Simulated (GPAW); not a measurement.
# MnHg: what the settings do to the optical spectrum, part 2 of 2

Aim: to see which settings the spectrum of MnHg depends on, and what each costs.

GPAW 26.7.0; DFT, RPBE, plane-wave PAW (GPAW data sets), scalar-relativistic, RPA, optical limit.

So far. Step 2 (Ground state): There are states at the Fermi level within the smearing, so the occupations stay smeared and the carriers get a Drude term.

**8. Local-field cutoff, 20 eV (continued)**

The runs together. The Im ε by photon energy; read off at these points:

| photon energy (eV) | base run | local-field cutoff, 20 eV |
| --- | --- | --- |
| 1.0 | 18.7 | 18.8 |
| 2.0 | 12.4 | 12.5 |
| 3.0 | 9.90 | 9.91 |
| 4.0 | 13.9 | 14.1 |
| 4.5 | 18.3 | 18.2 |
| 5.0 | 7.54 | 7.24 |
| 6.0 | 4.06 | 3.92 |
| 7.0 | 3.13 | 3.04 |
| 8.0 | 2.02 | 2.08 |
| 9.0 | 1.83 | 1.85 |
| 10.0 | 1.03 | 1.04 |
| 11.0 | 0.982 | 1.01 |
| 12.0 | 0.859 | 0.889 |
| 13.0 | 0.924 | 0.980 |
| 14.0 | 0.906 | 0.990 |
| 15.0 | 0.898 | 0.982 |
| 16.0 | 0.667 | 0.726 |
| 17.0 | 0.659 | 0.726 |
| 18.0 | 0.521 | 0.573 |
| 19.0 | 0.610 | 0.669 |

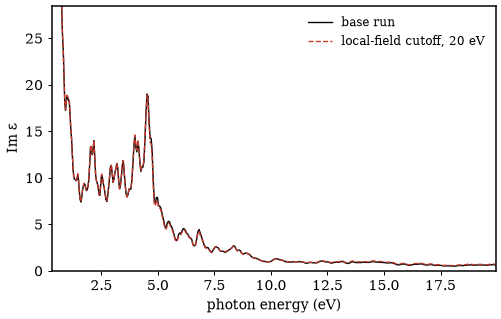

Im ε against photon energy.

**9. Coarser mesh, 6×6×6**

The spectrum is a sum over the zone, so the mesh is the first thing to converge.

This step: DFT, RPBE, plane-wave PAW (GPAW data sets), scalar-relativistic, bands at fixed density (GPAW 26.7.0).

nscf.py reads:

```python
from ase.dft.bandgap import bandgap
from gpaw import GPAW, FermiDirac

calc = GPAW('gs.gpw').fixed_density(kpts={'size': (6, 6, 6), 'gamma': True}, nbands=43, convergence={'bands': 37},
                                    occupations=FermiDirac(0.05), txt='nscf.txt')
print('gap (eV)', bandgap(calc, output=None)[0])
print('direct gap (eV)', bandgap(calc, direct=True, output=None)[0])
print('top band over the Fermi level (eV)', min(calc.get_eigenvalues(kpt=k)[36] for k in range(len(calc.get_ibz_k_points()))) - calc.get_fermi_level())
calc.write('full.gpw', mode='all')
```

Command:

```sh
OMP_NUM_THREADS=1 python nscf.py
```

Numbers of over 12 decimals in the logs are rounded to 6 here.

Log:

```text
Diagonalizing LCAO Hamiltonian
Converting LCAO to pw mode
convergence criteria:
- Maximum integral of absolute [eigenst]ate change: 4e-08 eV^2 / valence electron
maximum number of iterations: 150

SCF iterations
|iter     |      energy | eigst |  dens |  magmom |
|iter:   1||             | +3.12 |       |  +3.9075|
|iter:   2||             | +1.69 |       |  +3.9075|
|iter:   3||             | +0.74 |       |  +3.9075|
[...]
|iter:  10||             | -5.78 |       |  +3.9075|
|iter:  11||             | -6.69 |       |  +3.9075|
|iter:  12||             | -7.42c|       |  +3.9075|
SCF steps: 12
  __  _  _
 | _ |_)|_||  |
 |__||  | ||/\| - 26.7.0

Versions:
  Python: 3.12.14
  ASE:    3.29.0
  Numpy:  2.5.5
  Scipy:  1.18.1
  Libxc:  7.0.0

Input parameters:
  mode=PW(ecut=500.0),
  convergence={'bands': 37},
  gpts=array([18, 18, 18]),
  kpts=MonkhorstPack(size=(6, 6, 6), gamma=True),
  maxiter=150,
  nbands=43,
  occupations=Occupations(name='fermi-dirac', width=0.05, fixmagmom=False),
  parallel={},
  xc=XC(name='RPBE')

--- standard output ---
gap (eV) 0.0
direct gap (eV) 0.0
top band over the Fermi level (eV) 28.046360
```

Elapsed: 57 s, on 1 thread of Arm Neoverse V2, shared host; peak memory 0.21 GiB.

**10. Dielectric function on the coarser mesh, 6×6×6**

A change of the response mesh tests the sum over the zone.

This step: DFT, RPBE, plane-wave PAW (GPAW data sets), scalar-relativistic, RPA, optical limit (GPAW 26.7.0).

df.py reads:

```python
from gpaw.response.df import DielectricFunction

df = DielectricFunction('full.gpw', frequencies={'type': 'nonlinear', 'domega0': 0.03, 'omega2': 8},
                        ecut=50,
                        eta=0.05,
                        nbands=37,
                        rate=0.05,
                        txt='df.txt')
for direction in ['x']:
    df.get_dielectric_function(xc='RPA', direction=direction, filename=f'df_{direction}.csv')
```

Command:

```sh
OMP_NUM_THREADS=1 python df.py
```

Log:

```text
Using integrator: PointIntegrator
NonLinearFrequencyDescriptor(from 0.000 to 116.147 eV, 553 points)
Nonperiodic BCs:  [False False False]
Using integrator: PointIntegrator
NonLinearFrequencyDescriptor(from 0.000 to 116.147 eV, 553 points)
Nonperiodic BCs:  [False False False]
Using integrator: PointIntegrator

Calculating chi0 body with:
    Ground state adapter containing:
    Number of spins: 2
    Number of kpoints: 216
    Number of irreducible kpoints: 40
    Number of completely occupied states: 13
    Number of partially occupied states: 19

[...]
Integral kind: spectral function wings

Calculating drude chi0 with:
    Number of frequency points:553
    Plasma frequency decay rate: 0.05 eV

    Ground state adapter containing:
    Number of spins: 2
    Number of kpoints: 216
    Number of irreducible kpoints: 40
    Number of completely occupied states: 13
    Number of partially occupied states: 19

Symmetries of q_c:
    Direct symmetries (Uq -> q): 16
    Indirect symmetries (TUq -> q): 0
In total 16 allowed symmetries.

40 groups of equivalent kpoints. 81.481481% reduction.

Integral kind: intraband
Plasma frequency:
[[3.43-0.j 0.  +0.j 0.  +0.j]
 [0.  +0.j 3.43-0.j 0.  +0.j]
 [0.  +0.j 0.  +0.j 3.91+0.j]]
```

Run time: 12 s. Hardware: 1 thread; peak memory 0.26 GiB.

The sum runs over mesh points 0.32 Å⁻¹ apart with no interpolation, so peaks are partly noise of the mesh, and the Drude plasma energy, a sum over the Fermi surface, isn't converged.

The Im ε has structure finer than the step of the table below, so its rows give means over 1 eV, whole bins alone (the curve runs from 0.305 to 19.9 eV). Peaks (eV: height): base run 2.2: 14.5, 4.6: 19.3; dielectric function on the coarser mesh, 6×6×6 0.7: 120, 1.1: 53.5, 4.7: 20.8.

The runs together. Table of Im ε by photon energy; means over each step:

| photon energy (eV) | base run | dielectric function on the coarser mesh, 6×6×6 |
| --- | --- | --- |
| 1 | 22.9 | 31.3 |
| 2 | 10.0 | 10.2 |
| 3 | 10.0 | 7.59 |
| 4 | 11.4 | 11.4 |
| 5 | 9.03 | 8.98 |
| 6 | 4.13 | 4.18 |
| 7 | 2.95 | 2.36 |
| 8 | 2.31 | 2.44 |
| 9 | 1.73 | 2.02 |
| 10 | 1.13 | 1.08 |
| 11 | 0.988 | 0.811 |
| 12 | 0.921 | 0.950 |
| 13 | 0.922 | 1.01 |
| 14 | 0.923 | 0.993 |
| 15 | 0.887 | 0.651 |
| 16 | 0.685 | 0.774 |
| 17 | 0.640 | 0.713 |
| 18 | 0.547 | 0.451 |
| 19 | 0.614 | 0.630 |

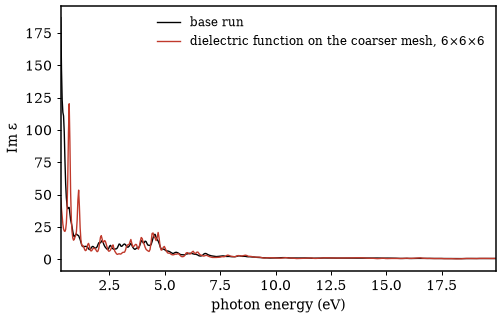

Im ε, plotted against photon energy.

**11. Outcome**

**Reading.** The carriers' damping of 0.05 eV is typed, not computed; it shapes the response at the lowest energies. Spin-orbit coupling is left out although heavy atoms are present. The magnetic state comes from one start and need not be the lowest. In this version of GPAW the matrix elements of the optical limit are incomplete, which can lower ε − 1 by up to a tenth where first-row anions or d states rule, and shift it by more in d metals. GPAW's carrier term has the form −ωp²/(ω + i·rate)², which damps like twice the rate and fails at low energy, so the curves leave the lowest energies out. In the base run the sum runs over mesh points 0.16 Å⁻¹ apart with no interpolation, so peaks are partly noise of the mesh, and the Drude plasma energy, a sum over the Fermi surface, isn't converged.

[Machine, clock and banner lines and Python warnings are left out of the logs.]

[Logs are printed without paths, hosts, clocks, repeated set-up lines and the standing remarks that a program may print on its own settings, such as how far it seeks lower states.]

[Hosts, paths, dates, database ids (printed as entryN), source tags and the programs' standing remarks are cut or masked in the printed files.]
